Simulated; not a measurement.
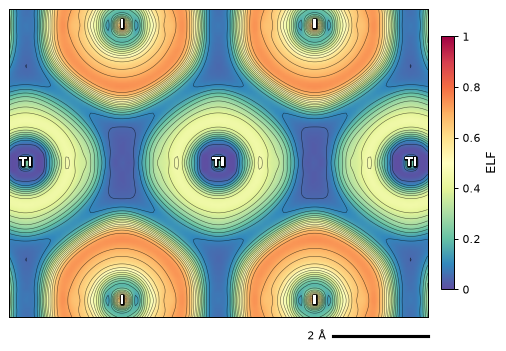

The picture shows: TlI. Electron localisation function on the (101̄) plane of the conventional cell.

Space group P4/mmm; changed on purpose from its base cell (in-plane strain -0.01, out-of-plane length and atoms relaxed by PAW).

Computed with DFT, PBEsol, PAW with the program's default frozen-core files, scalar-relativistic; relaxation of cell and atoms.

In a PAW calculation such maps are meaningful between the atoms, not at the nuclei.

```
CELL_PARAMETERS angstrom
4.09222 0.00000 0.00000
0.00000 4.09222 0.00000
0.00000 0.00000 4.17220
ATOMIC_POSITIONS crystal
Tl 0.00000 0.00000 0.00000
I 0.50000 0.50000 0.50000
```

What does the map show?

Answer. Atoms in the plane: Tl and I. Tl–I (3.57 Å): the ELF peaks at about 0.75 in the valence shell of I, 1.2 Å from its nucleus, and drops to about 0.10 between the two atoms.

Metal or insulator at this level of theory?

Answer. It is gapped, with a Kohn–Sham gap of 1.2 eV on the k-point mesh (the band edges may lie off the mesh, which would make the gap smaller).

Run time: the PBEsol relaxation behind this (2 atoms in its input) took 8.9 s of wall time on one thread of Arm Neoverse V2, with a peak memory of 0.36 GiB. The command was `dft run input.yaml --threads 1 --pin off --max-ram 3072MiB --backend cpu --events-out ev --progress --plain --runs-dir out`. The host was shared, and the program was a development build.
